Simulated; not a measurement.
# Geometry relaxation, with input and output: GdP$_{5}$ (part 1 of 3)

System: GdP$_{5}$ (P2₁/m, 12 atoms in the cell).
Method: DFT PBE+U, scalar-relativistic, plane waves, PAW, Ueff = 6 eV on Gd f, spin-polarised.

The structure derives from an entry of the Crystallography Open Database. It belongs to a series of runs on one base structure; here: volume × 0.980. Figures and captions count atoms from 1; the log counts them from 0 in places.

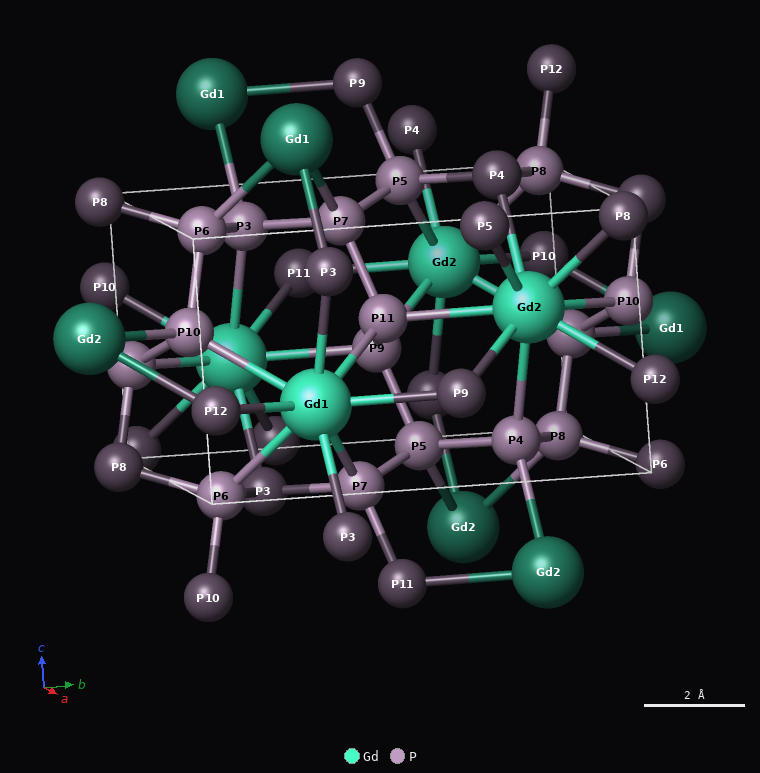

The starting structure (ball-and-stick view of the cell of the calculation, seen slightly off an axis; neighbours outside the cell are drawn fainter; atoms are numbered from 1 in the order of the input).

**Input**
```yaml
crystal:
  lattice:
    - [4.9552163124, 0.0, 0.0234790256]
    - [0.0, 9.4304208743, 0.0]
    - [-1.1510509724, 0.0, 5.2337583404]
  atoms:
    - { symbol: Gd, position: [0.0058007137, 0.25, 0.3474780662], spin: 7.74 }
    - { symbol: Gd, position: [0.9941992863, 0.75, 0.6525219338], spin: 7.74 }
    - { symbol: P, position: [0.2796733772, 0.25, 0.8951993398] }
    - { symbol: P, position: [0.7203266228, 0.75, 0.1048006602] }
    - { symbol: P, position: [0.3840030491, 0.5920831858, 0.045141918] }
    - { symbol: P, position: [0.6159969509, 0.0920831858, 0.954858082] }
    - { symbol: P, position: [0.6159969509, 0.4079168142, 0.954858082] }
    - { symbol: P, position: [0.3840030491, 0.9079168142, 0.045141918] }
    - { symbol: P, position: [0.2876896924, 0.5291078439, 0.4046195463] }
    - { symbol: P, position: [0.7123103076, 0.0291078439, 0.5953804537] }
    - { symbol: P, position: [0.7123103076, 0.4708921561, 0.5953804537] }
    - { symbol: P, position: [0.2876896924, 0.9708921561, 0.4046195463] }
basis:
  ecutwfc: 420
  ecutrho_ratio: 4
kpoints:
  mp_grid: { grid: [6, 4, 4] }
hamiltonian:
  xc: pbe
  hubbard:
    sites:
      - { species: Gd, l: f, u_eff: 6.0, starting_ns: start.occupation_matrices }
    ns_hold: { iters: 6 }
scf:
  occupations: { method: gaussian, width: 0.05 }
  lower_state_search: "off"
output:
  forces: true
  stress: true
  eigenvalues: true
  populations: true
magnetization:
  spin_polarized: true
relax:
  f_tol: 0.01
  max_steps: 40
  cell: { stress_tol: 0.1, fix: [volume] }
```

Hardware: 4 threads of Arm Neoverse V1, 24 GiB of memory available, shared host.

Run as:
```bash
dft run input.yaml --threads 4 --pin off --max-ram 8192MiB --backend cpu --events-out ev --progress --plain --runs-dir out
```

**Output**
```
Gd: projections on atomic orbitals take those of the free atom [Kr 4d10] 4f7 5s2 5p6 5d1 6s2, of charge +0.00 (hamiltonian.pseudopotentials.projection_atoms); the dataset's partial waves leave at most 2.5e-4 of an orbital's norm unspanned inside its sphere
P: projections on atomic orbitals take those of the free atom [Ne] 3s2 3p3, of charge +0.00 (hamiltonian.pseudopotentials.projection_atoms); the dataset's partial waves leave at most 1.0e-7 of an orbital's norm unspanned inside its sphere
hamiltonian.hubbard.sites[].starting_ns: atoms 0, 1 take their starting occupation matrices from start.occupation_matrices, whose run converged (SHA-256 )
Engine: dft, aarch64-unknown-linux-gnu
Pseudopotentials: kind: paw
Pseudopotential: Gd, paw, valence charge 18, recommended cutoff 420 eV (normal), Gd.paw
Pseudopotential: P, paw, valence charge 5, recommended cutoff 420 eV (normal), P.paw
Functional definition: PBE
  parameter kappa = 0.804
  parameter beta = 0.06672455060314922
  exchange = pbe_x(kappa = kappa, mu = beta*pi^2/3)
  correlation = pbe_c(beta = beta)
Crystal: 12 atoms, lattice volume = 244.827 Å³
Basis set: ecut = 420 eV, 4775 PW (Γ), exchange–correlation on 72×128×72 points (8 copies of the dense FFT grid, shifted against one another)
Bands: 63, of which v1, the nominal top of the filled ones, is band 43 counted from 1 (42 counted from 0)
Symmetry: 4 space group operations
Space group: P21/m (ITA 11), of the structure as read, at distance tolerance 6.3e-5 Å
Magnetic group: BNS 11.50 (UNI 57), of the structure as read, at distance tolerance 6.3e-5 Å
k-points: 42 of 96
Non-local potential: Gd, projectors of the file, l = 0: 3, l = 1: 2, l = 2: 2, l = 3: 3
Non-local potential: P, projectors of the file, l = 0: 2, l = 1: 2, l = 2: 2
PAW form: soft (Blöchl's): semilocal exchange-correlation on the pseudo side does not see the compensation charge
PAW one-centre angular grid: Gd, 590 points (default); XC on 64 Gauss nodes
PAW one-centre angular grid: P, 110 points (default); XC on 64 Gauss nodes
Initial density: superposition of atomic densities (chi_scale 0.1, normalization cell, long waves kept (reshape's long-wave potential 0.00 eV rms))
Starting moments: Σ|m| = 15.48 μB on 2 of 12 sites
Initial wavefunctions: pseudopotential atomic-orbital guess
Functional: x = pbe(κ = 0.804, μ = 0.2195149727645171), c = pbe(β = 0.06672455060314922)
SCF iter   1: F=—  HF=-26222.555486 eV  |F-HF|=—  |Δ(HF+E_count)|=         —  Δρ=1.41e-1 (↑1.16e-1 ↓1.41e-1)  dr2=5.80e0  dr2_m=3.62e1  M=14.020 μB ∫|m|=15.726 μB  β_m=1.00  ethr=3.10e-3  ⟨swp⟩=9.3  Hψ=27601  notcnv=0  defer=13
preconditioner: auto → Resta (q_TF=auto, 2.292 Å⁻¹)  ε∞=5.6  [insulator: Δε(μ)=0.082 eV  Ē_g=9.606 eV  σ=0.050 eV  W_gap=0.53  n_scr=42 (ndim 8)  ℏωp=20.7 eV  f_vac=0.000  D(μ)=0.33/eV (n_scr^D=0)  ε∞_Penn≈5.6]
spin=Collinear: Resta preconditioning applied to the charge; magnetization (m = ρ↑ − ρ↓) channel mixes plain (no charge-response kernel on spin).
SCF iter   2: F=—  HF=-26216.287945 eV  |F-HF|=—  |Δ(HF+E_count)|=    6.27e0  Δρ=2.35e-2 (↑1.60e-2 ↓2.35e-2)  dr2=2.87e0  dr2_m=2.09e-1  M=14.000 μB ∫|m|=15.027 μB  β_m=0.30  ethr=3.10e-3  ⟨swp⟩=3.0  Hψ=11600  notcnv=0  defer=628
SCF iter   3: F=—  HF=-26222.605255 eV  |F-HF|=—  |Δ(HF+E_count)|=    6.32e0  Δρ=1.16e-2 (↑1.16e-2 ↓9.51e-3)  dr2=1.49e-1  dr2_m=2.23e-1  M=14.012 μB ∫|m|=14.846 μB  β_m=1.00  ethr=3.10e-3  ⟨swp⟩=3.2  Hψ=9940  notcnv=0  defer=621
SCF iter   4: F=—  HF=-26224.745857 eV  |F-HF|=—  |Δ(HF+E_count)|=    2.14e0  Δρ=1.72e-3 (↑1.72e-3 ↓1.39e-3)  dr2=3.27e-2  dr2_m=5.78e-4  M=14.013 μB ∫|m|=14.668 μB  β_m=0.30  ethr=1.73e-4  ⟨swp⟩=4.2  Hψ=12657  notcnv=0  defer=623
SCF iter   5: F=—  HF=-26226.248184 eV  |F-HF|=—  |Δ(HF+E_count)|=    1.50e0  Δρ=1.09e-3 (↑1.09e-3 ↓1.07e-3)  dr2=5.39e-3  dr2_m=1.22e-3  M=14.012 μB ∫|m|=14.656 μB  β_m=0.30  ethr=3.80e-5  ⟨swp⟩=3.2  Hψ=10104  notcnv=0  defer=623
SCF iter   6: F=—  HF=-26226.975877 eV  |F-HF|=—  |Δ(HF+E_count)|=   7.28e-1  Δρ=1.18e-3 (↑8.36e-4 ↓1.18e-3)  dr2=2.24e-3  dr2_m=1.52e-3  M=14.012 μB ∫|m|=14.640 μB  β_m=0.30  ethr=6.27e-6  ⟨swp⟩=2.6  Hψ=9483  notcnv=0  defer=623
SCF iter   7: F=—  HF=-26227.330962 eV  |F-HF|=—  |Δ(HF+E_count)|=   3.55e-1  Δρ=1.12e-3 (↑1.12e-3 ↓7.70e-4)  dr2=5.34e-4  dr2_m=1.93e-3  M=14.011 μB ∫|m|=14.629 μB  β_m=0.30  ethr=2.60e-6  ⟨swp⟩=3.4  Hψ=10072  notcnv=0  defer=622
Mixer restart at iter 7: flushing history
SCF iter   8: F=—  HF=-26227.506199 eV  |F-HF|=—  |Δ(HF+E_count)|=         —  Δρ=8.08e-4 (↑7.48e-4 ↓8.08e-4)  dr2=8.63e-5  dr2_m=1.34e-3  M=14.012 μB ∫|m|=14.618 μB  β_m=0.30  ethr=6.21e-7  ⟨swp⟩=2.2  Hψ=9550  notcnv=0  defer=629
Mixer restart at iter 8: flushing history
spin-set hold released at iteration 8 (site moments contracting): the magnetisation degrees of freedom join the quasi-Newton model from the next iteration; the mixer history was flushed
SCF iter   9: F=—  HF=-26227.593530 eV  |F-HF|=—  |Δ(HF+E_count)|=   8.73e-2  Δρ=7.17e-4 (↑6.58e-4 ↓7.17e-4)  dr2=5.14e-5  dr2_m=1.05e-3  M=14.012 μB ∫|m|=14.612 μB  β_m=0.65  ethr=1.00e-7  ⟨swp⟩=3.5  Hψ=12132  notcnv=0  defer=629
SCF iter  10: F=—  HF=-26227.681276 eV  |F-HF|=—  |Δ(HF+E_count)|=   8.77e-2  Δρ=3.52e-4 (↑3.52e-4 ↓1.45e-4)  dr2=1.12e-4  dr2_m=1.37e-4  M=14.011 μB ∫|m|=14.593 μB  β_m=0.73  ethr=5.97e-8  ⟨swp⟩=3.7  Hψ=13861  notcnv=0  defer=635
SCF iter  11: F=—  HF=-26227.681289 eV  |F-HF|=—  |Δ(HF+E_count)|=   1.31e-5  Δρ=7.74e-5 (↑3.86e-5 ↓7.74e-5)  dr2=7.04e-6  dr2_m=7.07e-6  M=14.011 μB ∫|m|=14.592 μB  β_m=0.74  ethr=5.97e-8  ⟨swp⟩=2.2  Hψ=9486  notcnv=0  defer=638
SCF iter  12: F=—  HF=-26227.681286 eV  |F-HF|=—  |Δ(HF+E_count)|=   3.81e-6  Δρ=4.92e-5 (↑4.92e-5 ↓1.29e-5)  dr2=4.23e-6  dr2_m=1.91e-6  M=14.011 μB ∫|m|=14.591 μB  β_m=0.71  ethr=8.19e-9  ⟨swp⟩=2.9  Hψ=9540  notcnv=0  defer=638
SCF iter  13: F=—  HF=-26227.681285 eV  |F-HF|=—  |Δ(HF+E_count)|=   9.83e-7  Δρ=1.97e-5 (↑1.97e-5 ↓6.20e-6)  dr2=7.04e-7  dr2_m=3.33e-7  M=14.011 μB ∫|m|=14.591 μB  β_m=0.85  ethr=4.92e-9  ⟨swp⟩=2.0  Hψ=7700  notcnv=0  defer=638
iter 14 did not close the SCF: its close was put off until two iterations running show no level that it waits for move by more than its bar (scf_convergence_deferred on its scf_iter line)
SCF iter  14: F=-26227.681284 eV  HF=-26227.681284 eV  |F-HF|=4.01e-8  |Δ(HF+E_count)|=   1.23e-7  Δρ=4.18e-6 (↑4.18e-6 ↓1.40e-6)  dr2=5.78e-8  dr2_m=1.29e-8  M=14.011 μB ∫|m|=14.591 μB  β_m=0.93  ethr=1.16e-10  ⟨swp⟩=14.8  Hψ=33068  notcnv=0
iter 15 did not close the SCF: its close was put off until two iterations running show no level that it waits for move by more than its bar (scf_convergence_deferred on its scf_iter line)
SCF iter  15: F=-26227.681284 eV  HF=-26227.681284 eV  |F-HF|=7.71e-10  |Δ(HF+E_count)|=   4.37e-9  Δρ=5.99e-7 (↑5.99e-7 ↓3.48e-7)  dr2=2.73e-9  dr2_m=1.14e-10  M=14.011 μB ∫|m|=14.591 μB  β_m=0.96  ethr=6.72e-11  ⟨swp⟩=2.8  Hψ=17921  notcnv=0
SCF iter  16: F=-26227.681284 eV  HF=-26227.681284 eV  |F-HF|=5.46e-11  |Δ(HF+E_count)|=   1.61e-9  Δρ=1.26e-7 (↑1.06e-7 ↓1.26e-7)  dr2=2.28e-10  dr2_m=1.82e-12  M=14.011 μB ∫|m|=14.591 μB  ethr=3.18e-12  ⟨swp⟩=1.2  Hψ=13662  notcnv=0
SCF 1 converged in 16 iterations: F = -26227.681284 eV  dr2 = 2.28e-10
  greatest PAW one-centre occupation: 0.998 electrons in one spin orbital (limit 2), on the Gd atom at site 1 (counted from 0), in its partial waves of l = 0
relax step   1: F+E_penalty+E_count = -26227.68128442 eV  Δ(F+E_penalty+E_count) = +0.000e0 eV  max|allowed force component| = 1.712e-1 eV/Å  Δτ_max = 0.0000 Å  P = +1.789 GPa  Ω = 244.827 Å³  fix = [volume]  reactions: volume +1.789 GPa  (16 SCF iters, dr2 threshold 1.00e-7 eV, accepted)
Basis set: ecut = 420 eV, 4751 PW (Γ), exchange–correlation on 72×128×72 points (8 copies of the dense FFT grid, shifted against one another)
Initial density: handed on by an earlier stage of this run
Starting moments: Σ|m| = 15.48 μB on 2 of 12 sites; this step starts from the density that it was given
Initial wavefunctions: those handed on with the density
iter 1 solved again at ethr=2.57e-6 eV; its pass at ethr=3.10e-3 eV (dr2=2.21e-3 eV) is discarded
SCF iter   1: F=—  HF=-26227.676807 eV  |F-HF|=—  |Δ(HF+E_count)|=         —  Δρ=4.29e-3 (↑3.38e-3 ↓4.29e-3)  dr2=2.23e-3  dr2_m=3.27e-2  M=14.013 μB ∫|m|=14.591 μB  β_m=0.30  ethr=2.57e-6  ⟨swp⟩=3.2  Hψ=30133  notcnv=0
preconditioner: auto → Kerker (q_TF=auto, 2.292 Å⁻¹)  [metal: Δε(μ)=0.031 eV  Ē_g=10.199 eV  σ=0.050 eV  W_gap=0.33  n_scr=42 (ndim 8)  ℏωp=20.7 eV  f_vac=0.000  D(μ)=0.33/eV (n_scr^D=0)]
spin=Collinear: Kerker preconditioning applied to the charge; magnetization (m = ρ↑ − ρ↓) channel mixes plain (no charge-response kernel on spin).
SCF iter   2: F=—  HF=-26227.682030 eV  |F-HF|=—  |Δ(HF+E_count)|=   5.22e-3  Δρ=3.09e-3 (↑2.48e-3 ↓3.09e-3)  dr2=1.19e-3  dr2_m=1.72e-2  M=14.012 μB ∫|m|=14.590 μB  β_m=0.65  ethr=2.57e-6  ⟨swp⟩=2.0  Hψ=5906  notcnv=0
SCF iter   3: F=—  HF=-26227.688476 eV  |F-HF|=—  |Δ(HF+E_count)|=   6.45e-3  Δρ=7.29e-5 (↑7.29e-5 ↓5.28e-5)  dr2=2.17e-5  dr2_m=3.45e-6  M=14.012 μB ∫|m|=14.590 μB  β_m=0.81  ethr=1.38e-6  ⟨swp⟩=2.0  Hψ=9346  notcnv=0
SCF iter   4: F=—  HF=-26227.688477 eV  |F-HF|=—  |Δ(HF+E_count)|=   1.41e-6  Δρ=2.67e-5 (↑2.67e-5 ↓1.91e-5)  dr2=5.24e-6  dr2_m=2.06e-7  M=14.012 μB ∫|m|=14.590 μB  β_m=0.80  ethr=2.52e-8  ⟨swp⟩=2.1  Hψ=8918  notcnv=0
SCF iter   5: F=—  HF=-26227.688477 eV  |F-HF|=—  |Δ(HF+E_count)|=   2.08e-7  Δρ=1.35e-5 (↑1.35e-5 ↓9.25e-6)  dr2=1.59e-6  dr2_m=4.02e-8  M=14.012 μB ∫|m|=14.590 μB  β_m=0.72  ethr=6.10e-9  ⟨swp⟩=2.0  Hψ=8906  notcnv=0
SCF iter   6: F=—  HF=-26227.688477 eV  |F-HF|=—  |Δ(HF+E_count)|=   2.45e-7  Δρ=5.15e-6 (↑5.15e-6 ↓4.88e-6)  dr2=4.63e-7  dr2_m=1.64e-9  M=14.012 μB ∫|m|=14.590 μB  β_m=0.86  ethr=1.85e-9  ⟨swp⟩=2.0  Hψ=8857  notcnv=0
SCF iter   7: F=-26227.688477 eV  HF=-26227.688477 eV  |F-HF|=7.31e-10  |Δ(HF+E_count)|=   1.20e-7  Δρ=1.11e-6 (↑1.11e-6 ↓1.11e-6)  dr2=2.82e-8  dr2_m=9.73e-11  M=14.012 μB ∫|m|=14.590 μB  ethr=5.38e-10  ⟨swp⟩=5.9  Hψ=24452  notcnv=0
SCF 2 converged in 7 iterations: F = -26227.688477 eV  dr2 = 2.82e-8
relax step   2: F+E_penalty+E_count = -26227.68847667 eV  Δ(F+E_penalty+E_count) = -7.192e-3 eV  max|allowed force component| = 6.926e-2 eV/Å  Δτ_max = 0.0112 Å  P = +1.417 GPa  Ω = 244.827 Å³  fix = [volume]  reactions: volume +1.417 GPa  (7 SCF iters, dr2 threshold 1.20e-6 eV, accepted)
Basis set: ecut = 420 eV, 4757 PW (Γ), exchange–correlation on 72×128×72 points (8 copies of the dense FFT grid, shifted against one another)
iter 1 solved again at ethr=1.62e-6 eV; its pass at ethr=3.10e-3 eV (dr2=1.39e-3 eV) is discarded
```

Run time: the PBE+U fixed-volume relaxation behind this (12 atoms in its input) took 3.8 min of wall time on 4 threads of Arm Neoverse V1. The machine was shared, and the program was a development build.
